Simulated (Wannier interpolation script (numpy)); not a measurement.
# FePt: anomalous Hall effect against filling

Tetraferroplatinum (FePt), tetragonal, space group P4/mmm (No. 123), a = 2.724 Å and c = 3.720 Å. The ferromagnetic state has a spin moment of 3.35 μB a primitive cell. PBE with spin–orbit coupling in the unnamed code, Wannier interpolation from 5 × 5 × 4 to 90 × 90 × 72 k-points, with Fermi occupations at 300 K. Moments lie along a direction at right angles to c. Positive values count along the magnetisation (the majority spins point the other way).

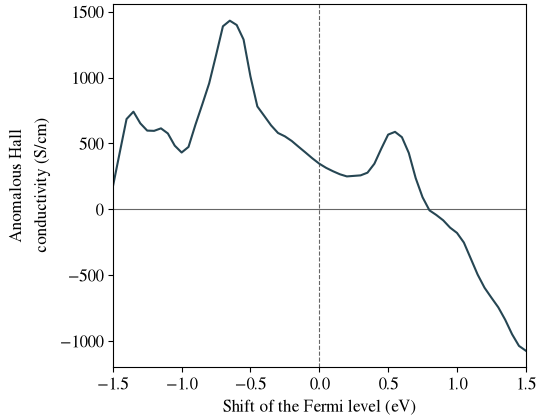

**How large is the anomalous Hall conductivity at the Fermi level?** 346 S/cm.

**Does the sign change within the plot, and where?** Yes, at about +0.80 eV.

**Would a small change of filling matter?** Yes: within ±0.1 eV the value runs from 289 to 431 S/cm.

Quantum ESPRESSO, with its own potentials, gives 340 S/cm for the same cell. Small kinks in the curve can come from the finite mesh. Shifting the Fermi level leaves the bands as they are, which real doping does only roughly. The sum holds the intrinsic contribution only, without scattering.

Unless a measurement is named, the values are calculated.

Measured cost: 5.6 min on 4 threads of Arm Neoverse N1, shared host (Wannier interpolation script, sums over meshes up to 90×90×72, PBE, spin-orbit, FePt, 2 atoms, k-mesh 5×5×4, cutoff 980 eV). The earlier runs whose files it reads are not counted.
